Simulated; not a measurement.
# TaNi3 (I4/mmm): notebook

Runs on TaNi3. Level: PBEsol. Tasks: band structure.

Program: an electronic-structure code. These are calculated values, not measurements. Logs are shortened: lines on timing, memory, paths and dates and some standing lists are left out, and cuts for length are marked.

## 1. Starting point

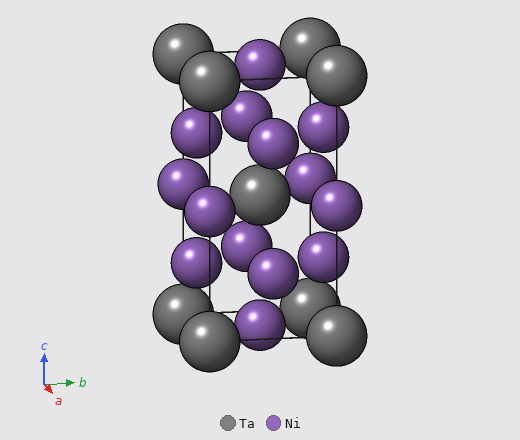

The structure, seen slightly off an axis (tantalum grey, nickel purple).

## 2. Band structure, PBEsol, collinear spin, ferromagnetic start

Input file input.yaml:

```yaml
crystal:
  lattice:
    - [-1.8135, 1.8135, 3.7275]
    - [1.8135, -1.8135, 3.7275]
    - [1.8135, 1.8135, -3.7275]
  atoms:
    - { symbol: Ta, position: [0.0, 0.0, 0.0] }
    - { symbol: Ni, position: [0.5, 0.5, 0.0], spin: 1.0 }
    - { symbol: Ni, position: [0.25, 0.75, 0.5], spin: 1.0 }
    - { symbol: Ni, position: [0.75, 0.25, 0.5], spin: 1.0 }
hamiltonian:
  xc: pbesol
  pseudopotentials: { kind: paw }
magnetization:
  spin_polarized: true
kpoints:
  mp_grid: { grid: [10, 10, 10] }
  band_path:
    path:
      - [[0.0, 0.0, 0.0], [0.5, -0.5, 0.0], [0.5, -0.5, 0.1183504245], [0.3091752122, -0.3091752122, 0.3091752122], [0.0, 0.0, 0.0], [0.5, 0.5, -0.5], [0.6908247878, 0.3091752122, -0.3091752122], [0.5, 0.0, 0.0], [0.75, -0.25, -0.25], [0.8816495755, 0.1183504245, -0.5], [0.5, 0.5, -0.5]]
      - [[0.5, -0.5, 0.0], [0.75, -0.25, -0.25]]
    npoints: 14
scf:
  occupations: { method: fermi_dirac, width: 0.05 }
  n_extra_bands: 10
output:
  forces: true
  stress: true
  eigenvalues: true
  fatbands: true
```

Potentials or basis: built-in PAW.

The run is started by

```console
$ dft run input.yaml --threads 2 --pin off --max-ram 5632MiB --backend cpu --events-out ev --progress --plain --runs-dir out
```

What it wrote:

```text
Warning: RAYON_NUM_THREADS=2 ignored (pool sized by the plan → 2); use --threads N
scf.n_extra_bands = 10 over 34 filled bands (N_el = 67.0): the run solves 44 bands
Engine: dft, aarch64-unknown-linux-gnu
Pseudopotentials: kind: paw
Pseudopotential: Ta, paw, valence charge 13, recommended cutoff 420 eV (normal), Ta.paw
Pseudopotential: Ni, paw, valence charge 18, recommended cutoff 420 eV (normal), Ni.paw
Functional definition: PBEsol
  exchange = pbesol_x
  correlation = pbesol_c
Crystal: 4 atoms, lattice volume = 49.036 Å³
Basis set: ecut = 420 eV, 977 PW (Γ), exchange–correlation on 64×64×64 points (8 copies of the dense FFT grid, shifted against one another)
Bands: 44, of which v1, the nominal top of the filled ones, is band 34 counted from 1 (33 counted from 0)
Symmetry: 16 space group operations
Space group: I4/mmm (ITA 139), of the structure as read, at distance tolerance 3.7e-5 Å
Magnetic group: BNS 139.531 (UNI 1191), of the structure as read, at distance tolerance 3.7e-5 Å
k-points: 102 of 1000
Non-local potential: Ta, projectors of the file, l = 0: 3, l = 1: 2, l = 2: 2, l = 3: 1
Non-local potential: Ni, projectors of the file, l = 0: 3, l = 1: 2, l = 2: 3, l = 3: 1
PAW form: soft (Blöchl's): semilocal exchange-correlation on the pseudo side does not see the compensation charge
PAW frozen core: Ta, regenerated for the run's functional, and the local potential with it (the file was generated under x = pbe(κ = 0.804, μ = 0.2195149727645171), c = pbe(β = 0.06672455060314922))
PAW frozen core: Ni, regenerated for the run's functional, and the local potential with it (the file was generated under x = pbe(κ = 0.804, μ = 0.2195149727645171), c = pbe(β = 0.06672455060314922))
PAW one-centre angular grid: Ta, 590 points (default); XC on 64 Gauss nodes
PAW one-centre angular grid: Ni, 590 points (default); XC on 64 Gauss nodes
Initial density: superposition of atomic densities (chi_scale 0.1, normalization cell)
Starting moments: Σ|m| = 3 μB on 3 of 4 sites
Initial wavefunctions: pseudopotential atomic-orbital guess
Functional: x = pbesol(κ = 0.804, μ = 0.12345679012345678), c = pbesol(β = 0.046)
SCF iter   1: F=—  HF=-27221.142374 eV  |F-HF|=—  |Δ(HF+E_count)|=         —  Δρ=1.47e-1 (↑1.47e-1 ↓6.39e-2)  dr2=2.92e0  dr2_m=4.66e0  M=0.235 μB ∫|m|=0.431 μB  β_m=0.30  ethr=3.10e-3  ⟨swp⟩=5.6  Hψ=29888  notcnv=0  defer=23
Mixer restart at iter 1: flushing history
preconditioner: auto → Kerker (q_TF=auto, 2.874 Å⁻¹)  [metal: Δε(μ)=0.010 eV  Ē_g=12.588 eV  σ=0.050 eV  W_gap=0.05  n_scr=14 (ndim 8)  ℏωp=34.0 eV  f_vac=0.000  D(μ)=2.56/eV (n_scr^D=30)]
spin=Collinear: Kerker preconditioning applied to the charge; magnetization (m = ρ↑ − ρ↓) channel mixes plain (no charge-response kernel on spin).
SCF iter   2: F=—  HF=-27219.964021 eV  |F-HF|=—  |Δ(HF+E_count)|=    1.18e0  Δρ=9.57e-2 (↑6.58e-2 ↓9.57e-2)  dr2=1.40e0  dr2_m=2.75e0  M=0.110 μB ∫|m|=0.262 μB  β_m=0.48  ethr=3.10e-3  ⟨swp⟩=2.0  Hψ=14544  notcnv=0  defer=760
SCF iter   3: F=—  HF=-27221.821908 eV  |F-HF|=—  |Δ(HF+E_count)|=    1.86e0  Δρ=5.62e-2 (↑3.73e-2 ↓5.62e-2)  dr2=7.94e-1  dr2_m=9.07e-1  M=0.050 μB ∫|m|=0.159 μB  β_m=0.74  ethr=2.08e-3  ⟨swp⟩=3.0  Hψ=14077  notcnv=0  defer=760
[... 12 lines left out ...]
NSCF: frozen V_eff on 156 k-points
SCF converged after 12 iterations
Magnetization: 0.0000 μB (33.5000 up, 33.5000 down)
Absolute magnetization: 0.0000 μB (∫|ρ↑−ρ↓|, with the PAW one-centre terms)
Spin contamination: 0.0000 ħ² per cell (⟨S²⟩ above its minimum at these occupations)
Per-site moments (μB) at R_I (Å): [(2.198445591744528e-7, 1.0579289718374882), (-1.1303492149805705e-7, 1.0579289718374882), (-2.102586450431188e-7, 1.0579289718374882), (-2.10258644878121e-7, 1.0579289718374882)]
Free energy (F): -27222.948711 eV
Harris-Foulkes:  -27222.948711 eV  (|F-HF|=7.47e-8)
Internal energy: -27222.937100 eV  (E = F + TS)
E sigma→0 (E₀):  -27222.942905 eV
Entropy (-TS):   -0.011611 eV (-2.903 meV/atom)
Fermi energy:    19.184192 eV
--- Per-component energies (eV) ---
  E_band       = -911.881462
  E_kinetic    = 1217.110259
  E_local      = -11426.162496  (includes V_loc(G=0)·N_el)
  E_nonlocal   = 1922.749693
  E_hartree    = 4795.787071
  E_xc         = -472.109106
  E_vxc        = -534.034686  (∫ρ·V_xc dr)
  E_paw        = -13055.649468  (= ΣΔE_a)
  E_vpaw       = -1683.115888  (= ΣTr[D̂ρ^β])
  E_aug_tail   = 0.001642  (compensation charges beyond the density's cutoff)
  E_ewald      = -10205.470208
  E_core_change = 0.805513  (= ΣΔE_core)
  E_smearing   = -0.011611  (= −TS)
  E_closure    = 0.000000  (closes the sum)
  Σ components = -27222.948711   (vs F -27222.948711, Δ=0.00e0)
--- Forces (eV/Å), atoms counted from 1 ---
  atom   1  Ta    -0.00000000     0.00000000     0.00000000
  atom   2  Ni     0.00000000     0.00000000    -0.00000000
  atom   3  Ni    -0.00000000    -0.00000000     0.00000000
  atom   4  Ni     0.00000000    -0.00000000     0.00000000
  max |Σ_I F_I| component: 3.47e-17 eV/Å
--- Stress (GPa, compression-positive) ---
       -6.998047       0.000000      -0.000000
        0.000000      -6.998047       0.000000
       -0.000000      -0.000000      -6.343860
  P = ⅓ Tr σ = -6.7800 GPa (-67.800 kbar)
--- Band table (eV; the first three rows and the last of 204) ---
  k-point 0 ↑: bands = ["-83.8393", "-83.8213", "-83.8166", "-48.8864", "-44.4742", "-44.4742", "-44.4293", "-44.4043", "-44.3790", "-44.3790", "-44.3005", "-44.3005", "-44.1677", "-15.3916", "-15.3916", "-15.3882", "9.9799", "14.2665", "14.8340", "15.0518", "15.7832", "16.3964", "16.3964", "16.5211", "16.5211", "16.9517", "17.2490", "17.2490", "17.7093", "17.9591", "18.2853", "18.8596", "20.2900", "20.3084", "20.4874", "20.4874", "21.2162", "22.9090", "26.8182", "26.8182", "27.5600", "29.1290", "29.5872", "29.5872"]
  k-point 1 ↑: bands = ["-83.8384", "-83.8214", "-83.8173", "-48.8864", "-44.4764", "-44.4739", "-44.4278", "-44.4029", "-44.3804", "-44.3710", "-44.3086", "-44.3000", "-44.1679", "-15.4021", "-15.3979", "-15.3877", "10.2679", "14.4448", "15.0317", "15.1620", "15.8816", "16.0910", "16.3460", "16.5257", "16.6080", "17.0233", "17.1718", "17.2796", "17.7352", "17.9620", "18.2202", "18.7371", "19.3193", "20.0806", "20.3430", "20.4411", "22.0767", "22.5863", "26.7154", "26.8668", "27.2006", "27.6614", "30.2933", "30.3076"]
  k-point 2 ↑: bands = ["-83.8361", "-83.8217", "-83.8192", "-48.8861", "-44.4816", "-44.4734", "-44.4236", "-44.3995", "-44.3842", "-44.3501", "-44.3298", "-44.2987", "-44.1683", "-15.4263", "-15.4144", "-15.3866", "11.0872", "14.8928", "15.4029", "15.4235", "15.5834", "15.9137", "16.1670", "16.7437", "16.8560", "17.1040", "17.1651", "17.4003", "17.5834", "17.9144", "18.0552", "18.1500", "18.5919", "19.6108", "20.1837", "20.3325", "21.0005", "23.8415", "25.8842", "25.9720", "27.0051", "27.9171", "28.9650", "30.5452"]
  k-point 101 ↓: bands = ["-83.8318", "-83.8287", "-83.8167", "-48.8885", "-44.4800", "-44.4800", "-44.4173", "-44.4033", "-44.3714", "-44.3714", "-44.3023", "-44.3023", "-44.1771", "-15.4077", "-15.3905", "-15.3905", "12.4266", "13.2909", "13.8356", "14.7851", "15.0889", "15.0889", "15.8353", "16.1278", "17.1949", "17.7432", "17.7432", "17.7545", "18.2632", "18.2632", "18.3642", "18.4175", "18.8586", "20.8450", "21.6823", "21.7675", "21.7675", "22.1356", "22.1356", "22.7342", "29.6752", "30.3499", "31.6706", "31.6706"]
```

Wall time 38 s (2 threads of Arm Neoverse V2, shared host); peak memory 0.63 GiB.

Results:

- Free energy: -27222.9487 eV
- Pressure: -6.8 GPa
- Band gap on the k mesh: none (metal or under the smearing width)
- Net moment: 0.00 μB per cell
- Absolute moment: 0.00 μB per cell

Levels at the corners of the path, in eV from the Fermi level:
Spin up:
```csv
point,band 29,band 30,band 31,band 32,band 33,band 34,band 35,band 36,band 37,band 38
Γ,-1.47,-1.23,-0.90,-0.32,1.11,1.12,1.30,1.30,2.03,3.72
X,-1.56,-1.28,-1.16,-0.71,-0.31,0.16,0.88,0.97,1.44,1.85
Y,-1.52,-1.29,-1.07,-1.06,-0.79,-0.54,0.91,1.57,1.78,1.89
S,-1.51,-1.43,-1.31,-0.97,-0.77,-0.49,0.61,2.21,2.51,2.64
Γ,-1.47,-1.23,-0.90,-0.32,1.11,1.12,1.30,1.30,2.03,3.72
Z,-0.92,-0.92,-0.82,-0.77,-0.33,1.66,2.50,2.58,2.58,2.95
S1,-1.51,-1.43,-1.31,-0.97,-0.77,-0.49,0.61,2.21,2.51,2.64
N,-1.56,-1.42,-1.36,-0.92,-0.76,-0.46,0.31,1.93,2.37,2.86
P,-1.68,-1.57,-1.57,-1.56,-0.94,0.79,0.79,1.09,1.09,2.96
Y1,-1.52,-1.29,-1.07,-1.06,-0.79,-0.54,0.91,1.57,1.78,1.89
Z,-0.92,-0.92,-0.82,-0.77,-0.33,1.66,2.50,2.58,2.58,2.95
X,-1.56,-1.28,-1.16,-0.71,-0.31,0.16,0.88,0.97,1.44,1.85
P,-1.68,-1.57,-1.57,-1.56,-0.94,0.79,0.79,1.09,1.09,2.96
```
Spin down:
```
point  band 31  band 32  band 33  band 34  band 35  band 36
    Γ    -0.90    -0.32     1.11     1.12     1.30     1.30
    X    -1.16    -0.71    -0.31     0.16     0.88     0.97
    Y    -1.07    -1.06    -0.79    -0.54     0.91     1.57
    S    -1.31    -0.97    -0.77    -0.49     0.61     2.21
    Γ    -0.90    -0.32     1.11     1.12     1.30     1.30
    Z    -0.82    -0.77    -0.33     1.66     2.50     2.58
   S1    -1.31    -0.97    -0.77    -0.49     0.61     2.21
    N    -1.36    -0.92    -0.76    -0.46     0.31     1.93
    P    -1.57    -1.56    -0.94     0.79     0.79     1.09
   Y1    -1.07    -1.06    -0.79    -0.54     0.91     1.57
    Z    -0.82    -0.77    -0.33     1.66     2.50     2.58
    X    -1.16    -0.71    -0.31     0.16     0.88     0.97
    P    -1.57    -1.56    -0.94     0.79     0.79     1.09
```

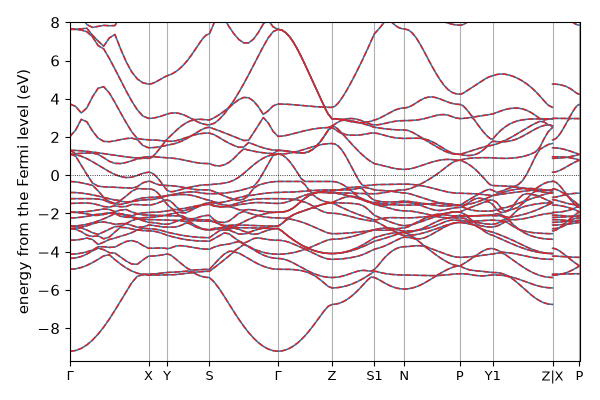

Bands along the path; spin up solid blue, spin down dashed red. Deeper bands lie below the picture.

Caveat: spin-orbit coupling is left out, which moves the levels of the heavy elements; the PAW data sets come from PBE, with cores solved anew for the run's functional, which leaves a small shift of forces and pressure; the starting moments weren't kept.

(Continued in part 2 of 2.)
